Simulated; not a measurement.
# From PBE to G0W0: RbCaH3 (Pm-3m)

Wanted: the gap of RbCaH3 (Pm-3m) with a many-body correction, and the time that it takes.

Main program and level: unnamed code; PBE, then G0W0 on it, plane waves, PAW.

## Step 1: Set-up

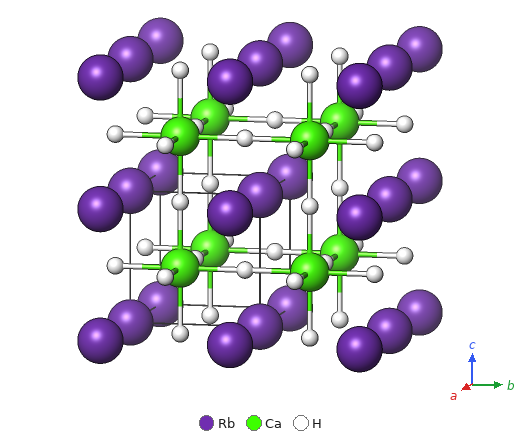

The cell as given, slightly off an axis (rubidium purple, calcium green, hydrogen white). 2×2×2 cells are drawn. Some periodic images of atoms are drawn too.

Structure file:

```cif
data_structure
_symmetry_space_group_name_H-M 'Pm-3m'
_symmetry_Int_Tables_number 221
_cell_length_a 4.5470
_cell_length_b 4.5470
_cell_length_c 4.5470
_cell_angle_alpha 90.000
_cell_angle_beta 90.000
_cell_angle_gamma 90.000
_cell_volume 94.01
loop_
_atom_site_label
_atom_site_type_symbol
_atom_site_symmetry_multiplicity
_atom_site_Wyckoff_symbol
_atom_site_fract_x
_atom_site_fract_y
_atom_site_fract_z
_atom_site_occupancy
Rb1 Rb 1 a 0.00000 0.00000 0.00000 1
Ca1 Ca 1 b 0.50000 0.50000 0.50000 1
H1 H 3 c 0.00000 0.50000 0.50000 1
```

The cell and positions come from the Crystallography Open Database and are kept as given unless a step says otherwise. The default PAW set here is soft_2. Its files were made with PBE.

## Step 2: Bands along the symmetry lines

Levels along a band path and on the mesh show where this functional puts the band edges.

This step: DFT, PBE, plane waves, PAW.

input.yaml

```yaml
crystal:
  lattice:
    - [4.547, 0.0, 0.0]
    - [0.0, 4.547, 0.0]
    - [0.0, 0.0, 4.547]
  atoms:
    - { symbol: Rb, position: [0.0, 0.0, 0.0] }
    - { symbol: Ca, position: [0.5, 0.5, 0.5] }
    - { symbol: H, position: [0.0, 0.5, 0.5] }
    - { symbol: H, position: [0.5, 0.0, 0.5] }
    - { symbol: H, position: [0.5, 0.5, 0.0] }
kpoints:
  mp_grid: { grid: [6, 6, 6] }
  band_path:
    path:
      - [[0.0, 0.0, 0.0], [0.0, 0.5, 0.0], [0.5, 0.5, 0.0], [0.0, 0.0, 0.0], [0.5, 0.5, 0.5], [0.0, 0.5, 0.0]]
      - [[0.5, 0.5, 0.5], [0.5, 0.5, 0.0]]
    npoints: 10
hamiltonian:
  xc: pbe
scf:
  occupations: { method: fermi_dirac, width: 0.02 }
  n_extra_bands: 5
output:
  forces: true
  stress: true
  eigenvalues: true
  write_density: true
  write_potential: true
  elf: true
  volumetric_format: npy
```

Started as:

```sh
> dft run input.yaml --threads 3 --pin off --max-ram 64512MiB --backend cuda --events-out ev --progress --plain --runs-dir out --devices 1 --max-vram 24GiB  # rebuilt from the run's record
```

Numbers of over 12 decimals in the logs are rounded to 6 here.

The log of the run:

```text
scf.n_extra_bands = 5 over 11 filled bands (N_el = 22.0): the run solves 16 bands
GPUs: using 1 of 1 available (devices: 1).
Engine: dft, x86_64-unknown-linux-gnu
Pseudopotentials: kind: paw
Pseudopotential: Rb, paw, valence charge 9, recommended cutoff 420 eV (normal), Rb.paw
Pseudopotential: Ca, paw, valence charge 10, recommended cutoff 420 eV (normal), Ca.paw
Pseudopotential: H, paw, valence charge 1, recommended cutoff 420 eV (normal), H.paw
Functional definition: PBE
  parameter kappa = 0.804
  parameter beta = 0.066725
  exchange = pbe_x(kappa = kappa, mu = beta*pi^2/3)
  correlation = pbe_c(beta = beta)
device memory: the entry about to start is reckoned to put 0.9 GiB on a device that reports 77.4 GiB free (of which the cap on the GPU budget leaves the run 24.0 GiB)
GPU FFT provider: cuFFT
GPU libraries: cuBLAS 13.8.2, cuFFT 12.4.0, cuSOLVER 12.3.4
Crystal: 5 atoms, lattice volume = 94.010 Å³
Basis set: ecut = 420 eV, 1839 PW (Γ), exchange–correlation on 64×64×64 points (8 copies of the dense FFT grid, shifted against one another)
Bands: 16, of which v1, the nominal top of the filled ones, is band 11 counted from 1 (10 counted from 0)
Symmetry: 48 space group operations
Space group: Pm-3m (ITA 221), of the structure as read, at distance tolerance 4.5e-5 Å
k-points: 20 of 216
Non-local potential: Rb, projectors of the file, l = 0: 3, l = 1: 2, l = 2: 2
Non-local potential: Ca, projectors of the file, l = 0: 3, l = 1: 2, l = 2: 2
Non-local potential: H, projectors of the file, l = 0: 2, l = 1: 1
PAW form: soft (Blöchl's): semilocal exchange-correlation on the pseudo side does not see the compensation charge
PAW one-centre angular grid: Rb, 110 points (default); XC on 64 Gauss nodes
PAW one-centre angular grid: Ca, 110 points (default); XC on 64 Gauss nodes
PAW one-centre angular grid: H, 110 points (default); XC on 64 Gauss nodes
Initial density: superposition of atomic densities (neutral atoms: chi_scale 0, normalization atom), corrected by the library's trained network
Initial wavefunctions: pseudopotential atomic-orbital guess
GPU buffer pool allocated for 32768 grid points (all kernels)
GPU transforms: local potential and band sums: pruned to the plane-wave sphere, on 32×32×32
Functional: x = pbe(κ = 0.804, μ = 0.219515), c = pbe(β = 0.066725)
SCF iter   1: F=—  HF=-5133.748872 eV  |F-HF|=—  |Δ(HF+E_count)|=         —  Δρ=9.27e-4  dr2=1.26e-3  ethr=1.77e-3  ⟨swp⟩=8.5  Hψ=2254  notcnv=0
preconditioner: auto → Resta (q_TF=auto, 2.142 Å⁻¹)  ε∞=2.6  [insulator: Δε(μ)=3.267 eV  Ē_g=10.596 eV  σ=0.020 eV  W_gap=1.00  n_scr=18 (ndim 8)  ℏωp=13.3 eV  f_vac=0.000  D(μ)=0.00/eV (n_scr^D=0)  ε∞_Penn≈2.6]
SCF iter   2: F=—  HF=-5133.749293 eV  |F-HF|=—  |Δ(HF+E_count)|=   4.21e-4  Δρ=4.88e-4  dr2=2.29e-4  ethr=5.74e-6  ⟨swp⟩=2.7  Hψ=762  notcnv=0  defer=19
SCF iter   3: F=—  HF=-5133.749361 eV  |F-HF|=—  |Δ(HF+E_count)|=   6.86e-5  Δρ=1.19e-4  dr2=1.44e-5  ethr=1.04e-6  ⟨swp⟩=2.0  Hψ=360  notcnv=0  defer=19
SCF iter   4: F=—  HF=-5133.749499 eV  |F-HF|=—  |Δ(HF+E_count)|=   1.38e-4  Δρ=2.41e-5  dr2=8.67e-7  ethr=6.56e-8  ⟨swp⟩=2.0  Hψ=360  notcnv=0  defer=19
iter 5 did not close the SCF: its close was put off for the readings that it lacked (scf_convergence_deferred on its scf_iter line)
SCF iter   5: F=-5133.749500 eV  HF=-5133.749500 eV  |F-HF|=3.20e-8  |Δ(HF+E_count)|=   6.12e-7  Δρ=4.30e-6  dr2=2.58e-8  ethr=3.94e-9  ⟨swp⟩=2.0  Hψ=482  notcnv=0  defer=19
SCF iter   6: F=-5133.749500 eV  HF=-5133.749500 eV  |F-HF|=2.40e-9  |Δ(HF+E_count)|=   3.89e-8  Δρ=1.37e-6  dr2=1.16e-9  ethr=1.17e-10  ⟨swp⟩=10.1  Hψ=2273  notcnv=0
SCF 1 converged in 6 iterations: F = -5133.749500 eV  dr2 = 1.16e-9
  greatest PAW one-centre occupation: 0.995 electrons in one spin orbital (limit 2), on the Ca atom at site 1 (counted from 0), in its partial waves of l = 0
device memory: the entry about to start is reckoned to put 1.3 GiB on a device that reports 75.1 GiB free (of which the cap on the GPU budget leaves the run 24.0 GiB)
NSCF: frozen V_eff on 62 k-points, pencils in batches of 32, up to order 72
SCF converged after 6 iterations
Free energy (F): -5133.749500 eV
Harris-Foulkes:  -5133.749500 eV  (|F-HF|=2.40e-9)
Internal energy: -5133.749500 eV  (E = F + TS)
E sigma→0 (E₀):  -5133.749500 eV
Fermi energy:    3.639875 eV
--- Per-component energies (eV) ---
  E_band       = -260.967303
  E_kinetic    = 510.498108
  E_local      = -1418.982028  (includes V_loc(G=0)·N_el)
  E_nonlocal   = 240.599977
  E_hartree    = 426.815131
  E_xc         = -295.332096
  E_vxc        = -343.548946  (∫ρ·V_xc dr)
  E_paw        = -3477.677806  (= ΣΔE_a)
  E_vpaw       = -103.161112  (= ΣTr[D̂ρ^β])
  E_aug_tail   = -0.003438  (compensation charges beyond the density's cutoff)
  E_ewald      = -1119.667348
  E_smearing   = -0.000000  (= −TS)
  E_closure    = 0.000000  (closes the sum)
  Σ components = -5133.749500   (vs F -5133.749500, Δ=0.00e0)
--- Forces (eV/Å), atoms counted from 1 ---
  atom   1  Rb    -0.00000000    -0.00000000    -0.00000000
  atom   2  Ca     0.00000000     0.00000000    -0.00000000
  atom   3  H     -0.00000000     0.00000000     0.00000000
  atom   4  H     -0.00000000    -0.00000000     0.00000000
  atom   5  H     -0.00000000     0.00000000     0.00000000
  max |Σ_I F_I| component: 3.48e-27 eV/Å
--- Stress (GPa, compression-positive) ---
       -0.117146       0.000000       0.000000
        0.000000      -0.117146       0.000000
        0.000000       0.000000      -0.117146
  P = ⅓ Tr σ = -0.1171 GPa (-1.171 kbar)
--- Band table (eV; the first three rows and the last of 20) ---
  k-point 0: bands = [... 7 lower, -7.3382, -0.6736, 1.6455, 1.6455, 8.1865, 8.1865, 8.1865, 9.5347, ... 1 higher]
  k-point 1: bands = [... 7 lower, -7.3352, -0.4550, 1.6681, 1.6979, 8.0438, 8.0438, 8.2515, 8.6113, ... 1 higher]
  k-point 2: bands = [... 7 lower, -7.3292, 0.0987, 1.5727, 1.8095, 7.8064, 7.8064, 8.0142, 8.2930, ... 1 higher]
  k-point 19: bands = [... 7 lower, -7.4557, 1.8076, 1.8076, 1.8076, 6.5216, 6.5216, 6.5216, 7.8657, ... 1 higher]
```

It took 9.3 s on 1 × NVIDIA H100 80GB HBM3 (shared by 3 runs) with 3 threads of AMD EPYC 7R13 (Zen 3), shared host; peak memory 0.98 GiB.

This step gave:

```yaml
pressure: -0.1171 GPa
filled_bands: 11
gap: 3.281 eV
valence_top_at: M
conduction_bottom_at: M
least_direct_gap: 3.281 eV
```

Over mesh and path the gap is 3.281 eV, direct, at k = (0.500, 0.500, 0.000).

The electronic bands at the labelled points (eV, zero at the top of the highest nominally filled band):

```
    point  band 8  band 9  band 10  band 11  band 12  band 13  band 14  band 15
        Γ   -9.33   -2.66    -0.34    -0.34     6.20     6.20     6.20     7.54
        X   -9.32   -1.45    -0.65    -0.12     5.72     5.72     5.99     6.27
        M   -9.30   -1.09     0.00     0.00     3.28     5.14     5.14     5.87
        Γ   -9.33   -2.66    -0.34    -0.34     6.20     6.20     6.20     7.54
        R   -9.45   -0.18    -0.18    -0.18     4.53     4.53     4.53     5.88
        X   -9.32   -1.45    -0.65    -0.12     5.72     5.72     5.99     6.27
jump to R   -9.45   -0.18    -0.18    -0.18     4.53     4.53     4.53     5.88
        M   -9.30   -1.09     0.00     0.00     3.28     5.14     5.14     5.87
```

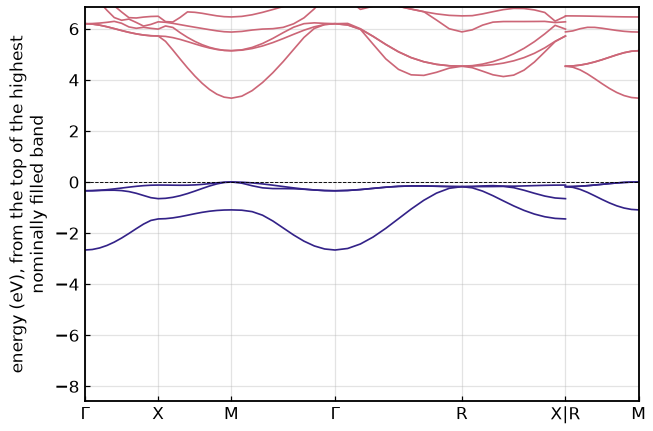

Electronic bands along the path; lines of filled and empty bands in two colours.

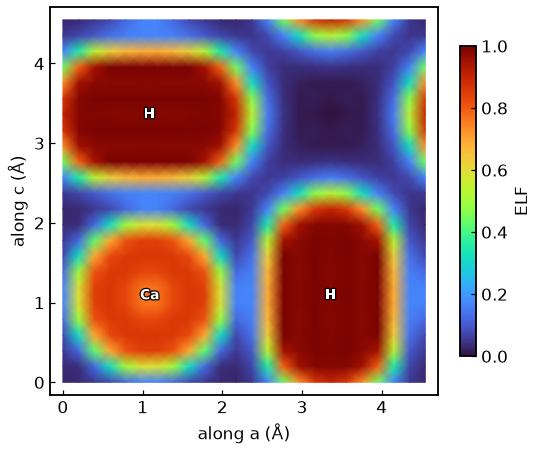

ELF in the ac plane at fractional y = 0.500, with atoms of Ca and H within 0.2 Å of it. It is the smooth field of the valence electrons, not physical close to the nuclei. The map starts off the cell's origin, so that atoms lie inside it.

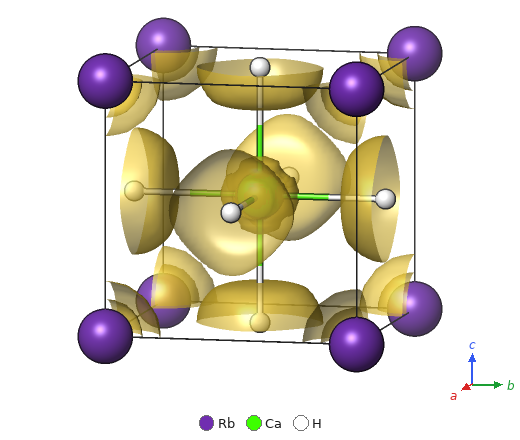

Surface of ELF = 0.85.

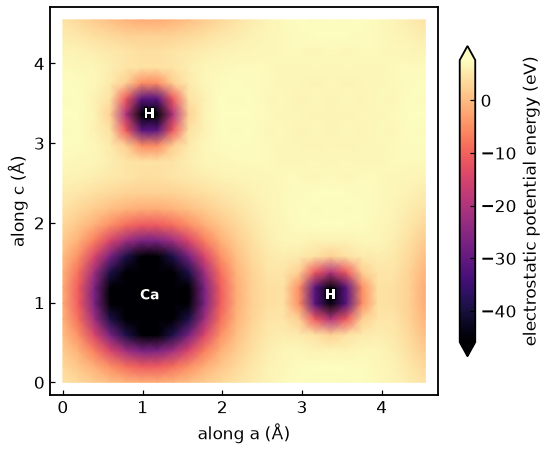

Electrostatic potential energy in the ac plane at fractional y = 0.500, with atoms of Ca and H within 0.2 Å of it. With pseudopotentials it is smooth inside the atoms' cores, unlike the true potential. The map starts off the cell's origin, so that atoms lie inside it.

## Step 3: G0W0 on the 4×4×4 mesh

G0W0 replaces the xc potential by a self-energy built once from the orbitals of the start. Levels are corrected in the window of bands that the input names, at points of the mesh.

This step: G0W0 on PBE, plane waves, PAW.

input.yaml, the sections that differ from step 2:

```yaml
kpoints:
  mp_grid: { grid: [4, 4, 4] }
scf:
  occupations: { method: fixed }
gw:
  n_empty_bands: 603
  ecut_chi: 200.0
  qp_bands: [v2, c2]
  qp_kpoints: band_edges
  screening: { model: contour_deformation }
# crystal, hamiltonian: as in step 2
# output: removed
```

The log of the run:

```text
GPUs: using 1 of 1 available (devices: 1).
[...]
GPU FFT provider: cuFFT
GPU libraries: cuBLAS 13.8.2, cuFFT 12.4.0, cuSOLVER 12.3.4
Crystal: 5 atoms, lattice volume = 94.010 Å³
Basis set: ecut = 420 eV, 1839 PW (Γ)
Bands: 16, of which v1, the nominal top of the filled ones, is band 11 counted from 1 (10 counted from 0)
Symmetry: 48 space group operations
[...]
k-points: 10 of 64
[...]
GPU buffer pool allocated for 32768 grid points (all kernels)
[...]
SCF iter   1: F=—  HF=-5133.748724 eV  |F-HF|=—  |Δ(HF+E_count)|=         —  Δρ=9.19e-4  dr2=1.05e-3  ethr=1.77e-3  ⟨swp⟩=4.8  Hψ=767  notcnv=0  defer=21
[...]
SCF iter   6: F=-5133.749242 eV  HF=-5133.749242 eV  |F-HF|=1.27e-9  |Δ(HF+E_count)|=   3.85e-8  Δρ=6.22e-7  dr2=3.77e-10  ethr=5.76e-11  ⟨swp⟩=8.1  Hψ=973  notcnv=0
SCF 1 converged in 6 iterations: F = -5133.749242 eV  dr2 = 3.77e-10
[...]
NSCF: frozen V_eff on 10 k-points, pencils in batches of 32, up to order 64
the band table was solved once the SCF had ended and its energy, with any forces and stress, was formed, with the checks that follow a solve (956 applications of the Hamiltonian). They found nothing against the state; the energy, forces and stress were not computed again (output.eigenvalues in the input reference)
[...]
NSCF: frozen V_eff on 10 k-points
G₀W₀ screening: q 1/10
[... further progress lines ...]
SCF converged after 6 iterations
Free energy (F): -5133.749242 eV
[...]
Internal energy: -5133.749242 eV  (E = F + TS)
E sigma→0 (E₀):  -5133.749242 eV
Fermi energy:    1.989825 eV
[...]
--- Band table (eV; the first three rows and the last of 10) ---
  k-point 0: bands = [... 7 lower, -7.3381, -0.6735, 1.6456, 1.6456, 8.1863, 8.1863, 8.1863, 9.5347, ... 1 higher]
  k-point 1: bands = [... 7 lower, -7.3321, -0.2051, 1.6529, 1.7527, 7.9183, 7.9183, 8.2032, 8.3208, ... 1 higher]
  k-point 2: bands = [... 7 lower, -7.3261, 0.5435, 1.3369, 1.8692, 7.7048, 7.7048, 7.9753, 8.2592, ... 1 higher]
  k-point 9: bands = [... 7 lower, -7.4556, 1.8078, 1.8078, 1.8078, 6.5215, 6.5215, 6.5215, 7.8656, ... 1 higher]
--- G₀W₀: contour deformation, 6 samples at zero and on the imaginary axis and 2 off it, 64 q-points, 603 empty bands' worth ---
  eigenvalues of the whole cell's RPA ε∞ on this k-mesh (on a slab, of 1 + 4πα/V) = 2.8757, 2.8757, 2.8757; static W/v taken at q = 0 is 0.347744
  bands read: the sum over 614 bands ends inside a degenerate multiplet in 3 slots, whose members it reads at an even weight; the widest, k=9: bands 613 to 615 (counted from 1) at 2/3 each
  gw.qp_kpoints: band_edges: 10 of 10 stored k-points solved, in 1 pass; an edge of the gap read off the rows below is read off those points alone
    ik  band        ε_KS         Σx   Σc(E_QP)       V_xc       Z   E_QP_lin       E_QP  E_QP is
     0    10      1.6456   -14.4736     2.0864   -10.8717  0.7540     0.0764     0.1301  root
     0    11      1.6456   -14.4736     2.0864   -10.8717  0.7540     0.0764     0.1301  root
     0    12      8.1863    -6.6449    -5.3995   -13.8425  0.7635    10.0763     9.9844  root
     0    13      8.1863    -6.6449    -5.3995   -13.8425  0.7635    10.0763     9.9844  root
     1    10      1.6529   -14.5259     2.1118   -10.8435  0.7567     0.0250     0.0824  root
     1    11      1.7527   -14.5780     2.0522   -11.0183  0.7548     0.1936     0.2451  root
     1    12      7.9183    -6.3700    -5.1986   -13.2742  0.7687     9.7026     9.6239  root
     1    13      7.9183    -6.3700    -5.1986   -13.2742  0.7687     9.7026     9.6239  root
     2    10      1.3369   -13.9928     2.1821   -10.1654  0.7590    -0.3769    -0.3084  root
     2    11      1.8692   -14.7181     2.0227   -11.1954  0.7553     0.3198     0.3693  root
     2    12      7.7048    -6.2264    -5.0800   -12.9528  0.7718     9.4259     9.3512  root
     2    13      7.7048    -6.2264    -5.0800   -12.9528  0.7718     9.4259     9.3512  root
     3    10      1.7302   -14.5042     2.0697   -10.8938  0.7562     0.1355     0.1896  root
     3    11      1.8113   -14.7056     2.0831   -11.0370  0.7588     0.1699     0.2258  root
     3    12      6.7045    -4.9805    -4.0428   -10.0811  0.8013     7.7822     7.7622  root
     3    13      7.6040    -5.8098    -4.8715   -12.2385  0.7800     9.2193     9.1613  root
     4    10      1.6324   -14.3283     2.1087   -10.5713  0.7620    -0.0785    -0.0159  root
     4    11      1.8750   -14.7173     2.0565   -11.1011  0.7579     0.2619     0.3153  root
     4    12      6.1383    -4.7931    -3.8205    -9.5613  0.8077     7.1002     7.0859  root
     4    13      7.3948    -5.7221    -4.7695   -12.0025  0.7827     8.9586     8.9057  root
     5    10      1.9898   -14.9175     2.0987   -11.1468  0.7634     0.2582     0.3178  root
     5    11      1.9898   -14.9175     2.0987   -11.1468  0.7634     0.2582     0.3178  root
     5    12      5.2707    -4.2649    -3.5939    -8.6953  0.8184     6.1168     6.1072  root
     5    13      7.1291    -5.3801    -4.5582   -11.3525  0.7903     8.5850     8.5432  root
     6    10      1.8191   -14.6433     2.0841   -10.9748  0.7584     0.1788     0.2347  root
     6    11      1.8191   -14.6433     2.0841   -10.9748  0.7584     0.1788     0.2347  root
     6    12      6.3987    -4.6240    -3.8956    -9.4904  0.8082     7.3849     7.3695  root
     6    13      7.0863    -5.3075    -4.4030   -11.0047  0.7923     8.4151     8.3805  root
     7    10      1.7677   -14.5298     2.1161   -10.7533  0.7621     0.0454     0.1072  root
     7    11      1.8255   -14.5716     2.0848   -10.9038  0.7580     0.1866     0.2426  root
     7    12      6.1730    -4.7982    -3.9324    -9.7557  0.8064     7.2151     7.1980  root
     7    13      6.7324    -5.1646    -4.1887   -10.5284  0.7980     7.9338     7.9075  root
     8    10      1.8988   -14.6920     2.1237   -10.8976  0.7621     0.1670     0.2281  root
     8    11      1.8988   -14.6920     2.1237   -10.8976  0.7621     0.1670     0.2281  root
     8    12      5.8368    -4.7251    -3.8127    -9.5021  0.8107     6.8155     6.8010  root
     8    13      6.7766    -5.3597    -4.3093   -10.9322  0.7952     8.0709     8.0399  root
     9    10      1.8078   -14.4735     2.1500   -10.6545  0.7606     0.0758     0.1387  root
     9    11      1.8078   -14.4735     2.1500   -10.6545  0.7606     0.0758     0.1387  root
     9    12      6.5215    -5.4440    -4.1675   -10.7956  0.7979     7.7316     7.7057  root
     9    13      6.5215    -5.4440    -4.1675   -10.7956  0.7979     7.7316     7.7057  root
```

It took 18 s on 1 × NVIDIA H100 80GB HBM3 (shared by 3 runs) with 3 threads; peak memory 1.9 GiB; 25 s of CPU time.

This step gave:

```yaml
bands_summed: 614
rpa_eps_infinity_on_this_mesh_eigenvalues: 2.876, 2.876, 2.876
plane_waves_in_the_screening_matrix: 619
q_points_in_the_mesh: 64
g0w0_gap_over_the_corrected_points: 5.738 eV
k_of_the_valence_top: 0, 0, -0.5
k_of_the_conduction_bottom: 0, -0.5, -0.5
starting_gap_on_the_mesh: 3.281 eV
z_at_the_valence_top: 0.7553
z_at_the_conduction_bottom: 0.8184
least_direct_g0w0_gap_over_the_corrected_points: 5.789 eV
```

Over all 10 irreducible mesh points the G0W0 gap is 5.738 eV, from k = (0.000, 0.000, -0.500) to k = (0.000, -0.500, -0.500). The PBE gap of this run on the mesh is 3.281 eV. Other states bound it: the two that bound the G0W0 gap lie 3.401 eV apart in PBE, so state for state the correction is 5.738 − 3.401 = +2.337 eV, while gap against gap it is 5.738 − 3.281 = +2.457 eV. The start of this run differs from the step before in mesh (6×6×6 and 4×4×4).

Labels follow the order of the start: v1 is the top filled band, c1 the lowest empty one; levels that stay degenerate share a row, the window can cut a multiplet, doubted levels are not marked in this list, bands outside the window were not corrected, and the list may be a part of the corrected levels. Levels before and after the correction, in eV, zero at the valence-band top of each column:

```
           conduction bottom  valence top
Kohn-Sham               3.28         0.00
     G0W0               5.74         0.00
```

```
                         level  occupation  energy (eV)
Kohn-Sham        (0 0 -0.5) v2           2       -0.653
Kohn-Sham        (0 0 -0.5) v1           2       -0.121
Kohn-Sham     (0 0 -0.5) c1-c2           0        5.715
Kohn-Sham  (0 -0.5 -0.5) v2-v1           2        0.000
Kohn-Sham     (0 -0.5 -0.5) c1           0        3.281
Kohn-Sham     (0 -0.5 -0.5) c2           0        5.139
     G0W0        (0 0 -0.5) v2           2       -0.678
     G0W0        (0 0 -0.5) v1           2        0.000
     G0W0     (0 0 -0.5) c1-c2           0        8.982
     G0W0  (0 -0.5 -0.5) v2-v1           2       -0.052
     G0W0     (0 -0.5 -0.5) c1           0        5.738
     G0W0     (0 -0.5 -0.5) c2           0        8.174
```

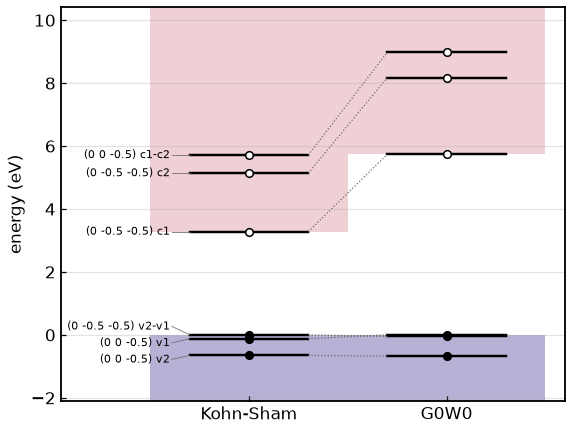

Levels before and after the correction. Shaded: valence and conduction bands. Filled marks are occupied levels, open marks empty ones.

The parts of the quasiparticle energy for the two states that bound the G0W0 gap, in eV on the run's own scale (QP = start + Σx + Σc − Vxc, with Σc at the quasiparticle energy):

```
             edge                        k  band  start       Σx      Σc      Vxc      Z     QP
      valence top   (0.000, 0.000, -0.500)    11  1.869  −14.718   2.023  −11.195  0.755  0.369
conduction bottom  (0.000, -0.500, -0.500)    12  5.271   −4.265  −3.594   −8.695  0.818  6.107
```

(Part 1 of 2 ends here.)

[Paths, hosts, dates, memory and timing lines, banners, echoed tables and standing remarks are left out of the program output.]

[Logs are printed without paths, hosts, clocks, repeated set-up lines and the standing remarks that a program may print on its own settings, such as how far it seeks lower states.]

[Runs of the session that timed out or met a known fault of the program may be left out.]

[Cells called generated may have been cut or substituted from an entry of the Crystallography Open Database or the Materials Project.]

[Hosts, paths, dates, database ids (printed as entryN), source tags and the programs' standing remarks are cut or masked in the printed files.]

[Where an RPA ε∞ is given, it is that of the G0W0 mesh and is not shown converged in it. Names of k-points follow the symmetry that the program found, which can be lower than the space group named. Band edges on a path are those of the sampled points; other points can move an edge, and change direct to indirect where valleys lie close.]

[Hybrid gaps are those of their k-mesh and are not shown converged in it.]
